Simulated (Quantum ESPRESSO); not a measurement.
# VClO: parallel and opposed starts, part 2 of 3

Does VClO prefer parallel or opposed moments, or none?

Quantum ESPRESSO 7.5; PBE with U = 3.2 eV on V d (ortho-atomic projectors); plane waves with GBRV 1.5 PBE potentials, no spin-orbit coupling.

So far, absolute magnetization (μB): step 2 (run 1 (ferro ++)) 4.19.

## (3) Run 2, typed as antiferro +−

File pw.in:

```
&CONTROL
  calculation = 'scf'
  prefix = 'pwscf'
  outdir = './tmp'
  pseudo_dir = './pseudo'
  disk_io = 'nowf'
/
&SYSTEM
  ibrav = 0
  celldm(1) = 8
  nat = 6
  ntyp = 4
  ecutwfc = 40
  ecutrho = 280
  nbnd = 36
  occupations = 'smearing'
  smearing = 'fd'
  degauss = 0.00367493
  nspin = 2
  starting_magnetization(1) = 0.1538
  starting_magnetization(2) = -0.1538
  starting_magnetization(3) = 0
  starting_magnetization(4) = 0
/
&ELECTRONS
  conv_thr = 1.2d-08
  electron_maxstep = 150
  mixing_beta = 0.3
/
ATOMIC_SPECIES
V1     50.9415 v_pbe_v1.4.uspp.F.UPF
V2     50.9415 v_pbe_v1.4.uspp.F.UPF
Cl     35.4500 cl_pbe_v1.4.uspp.F.UPF
O      15.9990 o_pbe_v1.2.uspp.F.UPF
CELL_PARAMETERS alat
   0.7795120264081    0.0000000000000    0.0000000000000
   0.0000000000000    0.8928955938857    0.0000000000000
   0.0000000000000    0.0000000000000    1.8684667057237
ATOMIC_POSITIONS crystal
V1      0.0000000000    0.5000000000    0.1148000000
V2      0.5000000000    0.0000000000    0.8852000000
Cl      0.5000000000    0.5000000000    0.3279000000
Cl      0.0000000000    0.0000000000    0.6721000000
O       0.5000000000    0.5000000000    0.9542000000
O       0.0000000000    0.0000000000    0.0458000000
K_POINTS automatic
8 6 4 0 0 0
HUBBARD {ortho-atomic}
U V1-3d 3.2000
U V2-3d 3.2000
```

On the command line:

```console
$ OMP_NUM_THREADS=1 mpirun -n 4 pw.x -nk 4 -in pw.in > pw.out
```

What it wrote:

```text
[banner, memory and clock lines left out]
Program PWSCF v.7.5 starts

     Message from routine setup:
     using ibrav=0 with symmetry is DISCOURAGED, use correct ibrav instead

     bravais-lattice index     =            0
     lattice parameter (alat)  =       8.0000  a.u.
     unit-cell volume          =     665.8537 (a.u.)^3
     number of atoms/cell      =            6
     number of atomic types    =            4
     number of electrons       =        52.00
     number of Kohn-Sham states=           36
     kinetic-energy cutoff     =      40.0000  Ry
     charge density cutoff     =     280.0000  Ry
     scf convergence threshold =      1.2E-08
     mixing beta               =       0.3000
     number of iterations used =            8  plain     mixing
     Exchange-correlation= SLA  PW   PBE  PBE
                           (   1   4   3   4   0   0   0)
     Hubbard projectors: ortho-atomic
     Hubbard parameters of DFT+U (Dudarev formulation) in eV:
     U(V1-3d) =  3.2000
     U(V2-3d) =  3.2000

     Internal variables: lda_plus_u =T, lda_plus_u_kind = 0

     Internal variables: orbital_resolved =F, hub_pot_fix =F, apply_U = F

     celldm(1)=   8.000000  celldm(2)=   0.000000  celldm(3)=   0.000000
     celldm(4)=   0.000000  celldm(5)=   0.000000  celldm(6)=   0.000000

     crystal axes: (cart. coord. in units of alat)
               a(1) = (   0.779512   0.000000   0.000000 )
               a(2) = (   0.000000   0.892896   0.000000 )
               a(3) = (   0.000000   0.000000   1.868467 )

     reciprocal axes: (cart. coord. in units 2 pi/alat)
               b(1) = (  1.282854  0.000000  0.000000 )
               b(2) = (  0.000000  1.119952  0.000000 )
               b(3) = (  0.000000  0.000000  0.535198 )

     PseudoPot. # 1 for V  read from file:
     v_pbe_v1.4.uspp.F.UPF
     Pseudo is Ultrasoft + core correction, Zval = 13.0

     PseudoPot. # 2 for V  read from file:
     v_pbe_v1.4.uspp.F.UPF
     Pseudo is Ultrasoft + core correction, Zval = 13.0

     PseudoPot. # 3 for Cl read from file:
     cl_pbe_v1.4.uspp.F.UPF
     Pseudo is Ultrasoft + core correction, Zval =  7.0

     PseudoPot. # 4 for O  read from file:
     o_pbe_v1.2.uspp.F.UPF
     Pseudo is Ultrasoft + core correction, Zval =  6.0

     atomic species   valence    mass     pseudopotential
     V1               13.00    50.94150     V ( 1.00)
     V2               13.00    50.94150     V ( 1.00)
     Cl                7.00    35.45000     Cl( 1.00)
     O                 6.00    15.99900     O ( 1.00)

     Starting magnetic structure
     atomic species   magnetization
     V1              0.154
     V2             -0.154
     Cl              0.000
     O               0.000

      4 Sym. Ops. (no inversion) found

   Cartesian axes

     site n.     atom                  positions (alat units)
         1        V1     tau(   1) = (   0.0000000   0.4464478   0.2145000  )
         2        V2     tau(   2) = (   0.3897560   0.0000000   1.6539667  )
         3        Cl     tau(   3) = (   0.3897560   0.4464478   0.6126702  )
         4        Cl     tau(   4) = (   0.0000000   0.0000000   1.2557965  )
         5        O      tau(   5) = (   0.3897560   0.4464478   1.7828909  )
         6        O      tau(   6) = (   0.0000000   0.0000000   0.0855758  )

     number of k points=    60  Fermi-Dirac smearing, width (Ry)=  0.0037
                       cart. coord. in units 2pi/alat
        k(    1) = (   0.0000000   0.0000000   0.0000000), wk =   0.0052083
        k(    2) = (   0.0000000   0.0000000   0.1337995), wk =   0.0104167
        k(    3) = (   0.0000000   0.0000000  -0.2675991), wk =   0.0052083
        k(    4) = (   0.0000000   0.1866586   0.0000000), wk =   0.0104167
        k(    5) = (   0.0000000   0.1866586   0.1337995), wk =   0.0208333
        [... 55 further k-points ...]

     Dense  grid:    52689 G-vectors     FFT dimensions: (  36,  40,  80)

     Smooth grid:    22757 G-vectors     FFT dimensions: (  25,  30,  64)

     Check: negative core charge=   -0.000002
     Generating pointlists ...
     new r_m :   0.1917 (alat units)  1.5335 (a.u.) for type    1
     new r_m :   0.1917 (alat units)  1.5335 (a.u.) for type    2
     new r_m :   0.2298 (alat units)  1.8387 (a.u.) for type    3
     new r_m :   0.1917 (alat units)  1.5335 (a.u.) for type    4

     Initial potential from superposition of free atoms

     starting charge      51.9975, renormalised to      52.0000

     negative rho (up, down):  1.558E-02 1.558E-02

     STARTING HUBBARD OCCUPATIONS:

     =================== HUBBARD OCCUPATIONS ===================
     ------------------------ ATOM    1 ------------------------
     Tr[ns(  1)] (up, down, total) =   3.00000  0.00000  3.00000
     Atomic magnetic moment for atom   1 =   3.00000
     [... lines left out ...]
     ------------------------ ATOM    2 ------------------------
     Tr[ns(  2)] (up, down, total) =   0.00000  3.00000  3.00000
     Atomic magnetic moment for atom   2 =  -3.00000
     [... lines left out ...]
     Number of occupied Hubbard levels =    6.0000

     Atomic wfc used for Hubbard projectors are orthogonalized

     Starting wfcs are   36 randomized atomic wfcs

     Self-consistent Calculation

     iteration #  1     ecut=    40.00 Ry     beta= 0.30
     Davidson diagonalization with overlap
     ethr =  1.00E-02,  avg # of iterations =  5.1

     =================== HUBBARD OCCUPATIONS ===================
     ------------------------ ATOM    1 ------------------------
     Tr[ns(  1)] (up, down, total) =   2.59555  0.43944  3.03499
     Atomic magnetic moment for atom   1 =   2.15612
     [... lines left out ...]
     ------------------------ ATOM    2 ------------------------
     Tr[ns(  2)] (up, down, total) =   0.43944  2.59588  3.03532
     Atomic magnetic moment for atom   2 =  -2.15644
     [... lines left out ...]
     Number of occupied Hubbard levels =    6.0703

     negative rho (up, down):  1.582E-02 1.582E-02

     total energy              =    -421.18737870 Ry
     estimated scf accuracy    <       1.22173236 Ry

     total magnetization       =    -0.00 Bohr mag/cell
     absolute magnetization    =     4.54 Bohr mag/cell

     iteration #  2     ecut=    40.00 Ry     beta= 0.30
     Davidson diagonalization with overlap
     ethr =  2.35E-03,  avg # of iterations =  2.0

     negative rho (up, down):  1.592E-02 1.592E-02

     total energy              =    -421.47606051 Ry
     estimated scf accuracy    <       0.11557434 Ry

     total magnetization       =     0.00 Bohr mag/cell
     absolute magnetization    =     4.41 Bohr mag/cell

     [... further iterations left out ...]

     iteration # 13     ecut=    40.00 Ry     beta= 0.30
     Davidson diagonalization with overlap
     ethr =  4.12E-10,  avg # of iterations =  2.0

     negative rho (up, down):  1.618E-02 1.618E-02

     total energy              =    -421.54209770 Ry
     estimated scf accuracy    <       0.00000003 Ry

     total magnetization       =     0.00 Bohr mag/cell
     absolute magnetization    =     4.15 Bohr mag/cell

     iteration # 14     ecut=    40.00 Ry     beta= 0.30
     Davidson diagonalization with overlap
     ethr =  5.46E-11,  avg # of iterations =  2.2

     negative rho (up, down):  1.618E-02 1.618E-02

     Magnetic moment per site  (integrated on atomic sphere of radius R)
     atom   1 (R=0.192)  charge=  9.7234  magn=  1.5166
     atom   2 (R=0.192)  charge=  9.7234  magn= -1.5166
     atom   3 (R=0.230)  charge=  5.1735  magn= -0.0112
     atom   4 (R=0.230)  charge=  5.1735  magn=  0.0112
     atom   5 (R=0.192)  charge=  5.4998  magn=  0.0073
     atom   6 (R=0.192)  charge=  5.4998  magn= -0.0073

     End of self-consistent calculation

     =================== HUBBARD OCCUPATIONS ===================
     ------------------------ ATOM    1 ------------------------
     Tr[ns(  1)] (up, down, total) =   2.64390  0.67168  3.31558
     Atomic magnetic moment for atom   1 =   1.97222
     [... lines left out ...]
     ------------------------ ATOM    2 ------------------------
     Tr[ns(  2)] (up, down, total) =   0.67168  2.64390  3.31558
     Atomic magnetic moment for atom   2 =  -1.97222
     [... lines left out ...]
     Number of occupied Hubbard levels =    6.6312

     Number of k-points >= 100: set verbosity='high' to print the bands.

     the Fermi energy is     7.2286 ev

!    total energy              =    -421.54209775 Ry
     estimated scf accuracy    <          8.3E-09 Ry
     smearing contrib. (-TS)   =      -0.00000000 Ry
     internal energy E=F+TS    =    -421.54209775 Ry

     The total energy is F=E-TS. E is the sum of the following terms:
     one-electron contribution =    -379.17125202 Ry
     hartree contribution      =     207.95470873 Ry
     xc contribution           =     -73.01603829 Ry
     ewald contribution        =    -177.56304860 Ry
     Hubbard energy            =       0.25353244 Ry

     total magnetization       =     0.00 Bohr mag/cell
     absolute magnetization    =     4.15 Bohr mag/cell

     convergence has been achieved in  14 iterations
```

Elapsed: 45 s, on 4 MPI ranks of Intel Xeon 6975P-C (Granite Rapids), shared host; peak memory 0.81 GiB; 3 min of CPU time.

Spin moment in the atom's sphere by atom:

| atom | spin moment in the atom's sphere (μB) |
| --- | --- |
| V1 | 1.52 |
| V2 | -1.52 |
| Cl3 | -0.01 |
| Cl4 | 0.01 |
| O5 | 0.01 |
| O6 | -0.01 |

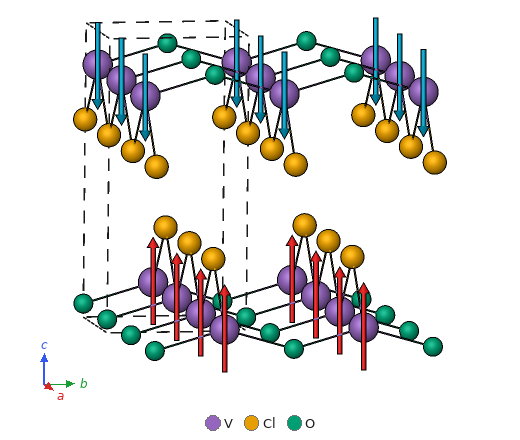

Spin moment in the atom's sphere as arrows, the longest 1.52 μB. Up and down stand for the sign. Arrows give size and sign along the axis of quantisation, drawn up and down the page. The two directions have two colours. 3×2×1 cells are drawn. Some periodic images of atoms are drawn too.

Read from the output:

* smearing term TS: 2.79e-8 eV
* magnetization: 0 μB
* absolute magnetization: 4.151 μB
* final state: antiferromagnetic

## (4) Run 3 (antiferro q=(0,1/2,0) +−+−)

This order needs a doubled cell of 12 atoms. The wavevector q is in fractions of the reciprocal vectors of the crystal's primitive cell, as the cells of these inputs are built from it; moments change sign between cells as cos(2π q·R).

File pw.in:

```
&CONTROL
  calculation = 'scf'
  prefix = 'pwscf'
  outdir = './tmp'
  pseudo_dir = './pseudo'
  disk_io = 'nowf'
/
&SYSTEM
  ibrav = 0
  celldm(1) = 8
  nat = 12
  ntyp = 4
  ecutwfc = 40
  ecutrho = 280
  nbnd = 68
  occupations = 'smearing'
  smearing = 'fd'
  degauss = 0.00367493
  nspin = 2
  starting_magnetization(1) = 0.1538
  starting_magnetization(2) = -0.1538
  starting_magnetization(3) = 0
  starting_magnetization(4) = 0
/
&ELECTRONS
  conv_thr = 2.4d-08
  electron_maxstep = 150
  mixing_beta = 0.3
/
ATOMIC_SPECIES
V1     50.9415 v_pbe_v1.4.uspp.F.UPF
V2     50.9415 v_pbe_v1.4.uspp.F.UPF
Cl     35.4500 cl_pbe_v1.4.uspp.F.UPF
O      15.9990 o_pbe_v1.2.uspp.F.UPF
CELL_PARAMETERS alat
   0.7795120264081    0.0000000000000    0.0000000000000
   0.0000000000000    1.7857911877714    0.0000000000000
   0.0000000000000    0.0000000000000    1.8684667057237
ATOMIC_POSITIONS crystal
V1      0.0000000000    0.2500000000    0.1148000000
V2      0.0000000000    0.7500000000    0.1148000000
V1      0.5000000000    0.0000000000    0.8852000000
V2      0.5000000000    0.5000000000    0.8852000000
Cl      0.5000000000    0.2500000000    0.3279000000
Cl      0.5000000000    0.7500000000    0.3279000000
Cl      0.0000000000    0.0000000000    0.6721000000
Cl      0.0000000000    0.5000000000    0.6721000000
O       0.5000000000    0.2500000000    0.9542000000
O       0.5000000000    0.7500000000    0.9542000000
O       0.0000000000    0.0000000000    0.0458000000
O       0.0000000000    0.5000000000    0.0458000000
K_POINTS automatic
8 3 4 0 0 0
HUBBARD {ortho-atomic}
U V1-3d 3.2000
U V2-3d 3.2000
```

What it wrote:

```text
     [... lines left out ...]
Program PWSCF v.7.5 starts
     [... lines left out ...]
     number of atoms/cell      =           12
     [... lines left out ...]
     number of electrons       =       104.00
     number of Kohn-Sham states=           68
     kinetic-energy cutoff     =      40.0000  Ry
     charge density cutoff     =     280.0000  Ry
     scf convergence threshold =      2.4E-08
     [... lines left out ...]
      4 Sym. Ops., with inversion, found ( 2 have fractional translation)
     [... lines left out ...]
     number of k points=    35  Fermi-Dirac smearing, width (Ry)=  0.0037
     [... lines left out ...]
     iteration # 18     ecut=    40.00 Ry     beta= 0.30
     [... lines left out ...]
     Magnetic moment per site  (integrated on atomic sphere of radius R)
     atom   1 (R=0.192)  charge=  9.7243  magn=  1.5310
     atom   2 (R=0.192)  charge=  9.7243  magn= -1.5310
     atom   3 (R=0.192)  charge=  9.7243  magn=  1.5310
     atom   4 (R=0.192)  charge=  9.7243  magn= -1.5310
     atom   5 (R=0.230)  charge=  5.1736  magn= -0.0122
     atom   6 (R=0.230)  charge=  5.1736  magn=  0.0122
     atom   7 (R=0.230)  charge=  5.1736  magn= -0.0122
     atom   8 (R=0.230)  charge=  5.1736  magn=  0.0122
     atom   9 (R=0.192)  charge=  5.4982  magn= -0.0071
     atom  10 (R=0.192)  charge=  5.4982  magn=  0.0071
     atom  11 (R=0.192)  charge=  5.4982  magn= -0.0071
     atom  12 (R=0.192)  charge=  5.4982  magn=  0.0071
     [... lines left out ...]
     Tr[ns(  1)] (up, down, total) =   2.65488  0.66458  3.31946
     [... lines left out ...]
     Tr[ns(  2)] (up, down, total) =   0.66458  2.65488  3.31947
     [... lines left out ...]
     Tr[ns(  3)] (up, down, total) =   2.65488  0.66458  3.31946
     [... lines left out ...]
     Tr[ns(  4)] (up, down, total) =   0.66458  2.65488  3.31947
     [... lines left out ...]
     the Fermi energy is     7.1805 ev
!    total energy              =    -843.08937521 Ry
     estimated scf accuracy    <       0.00000002 Ry
     smearing contrib. (-TS)   =      -0.00000000 Ry
     [... lines left out ...]
     total magnetization       =    -0.00 Bohr mag/cell
     absolute magnetization    =     8.32 Bohr mag/cell
     convergence has been achieved in  18 iterations
```

The job ended after 2.8 min (4 MPI ranks; peak memory 1.4 GiB).

Spin moment in the atom's sphere by atom:

| atom | spin moment in the atom's sphere (μB) |
| --- | --- |
| V1 | 1.53 |
| V2 | -1.53 |
| V3 | 1.53 |
| V4 | -1.53 |
| Cl5 | -0.01 |
| Cl6 | 0.01 |
| Cl7 | -0.01 |
| Cl8 | 0.01 |
| O9 | -0.01 |
| O10 | 0.01 |
| O11 | -0.01 |
| O12 | 0.01 |

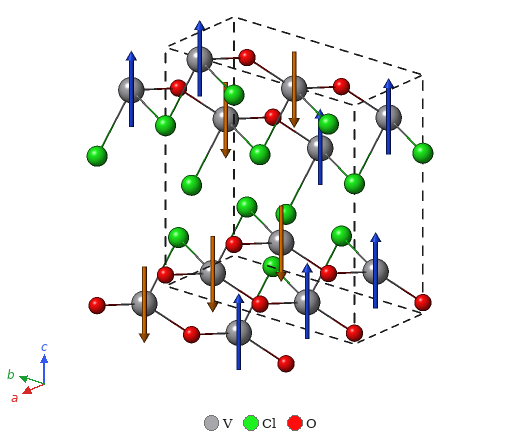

Spin moment in the atom's sphere as arrows, the longest 1.53 μB. Up and down stand for the sign. Arrows give size and sign along the axis of quantisation, drawn up and down the page. The two directions have two colours. 2×1×1 cells are drawn. Some periodic images of atoms are drawn too.

Numbers from this step:

```
smearing term TS       : 2.28e-9 eV
magnetization          : 0 μB
absolute magnetization : 8.323 μB
final state            : antiferromagnetic
```

[end of part 2 of 3]

[Logs and program files are shortened in this print: banners, set-up blocks, solver, clock and traceback lines can be left out without a mark of their own.]

[Logs are printed without paths, hosts, clocks, repeated set-up lines and the standing remarks that a program may print on its own settings, such as how far it seeks lower states.]

[Hosts, paths, dates, database ids (printed as entryN), source tags and the programs' standing remarks are cut or masked in the printed files.]

[Where a cell is said to come from a database of computed structures, the database is the Materials Project.]
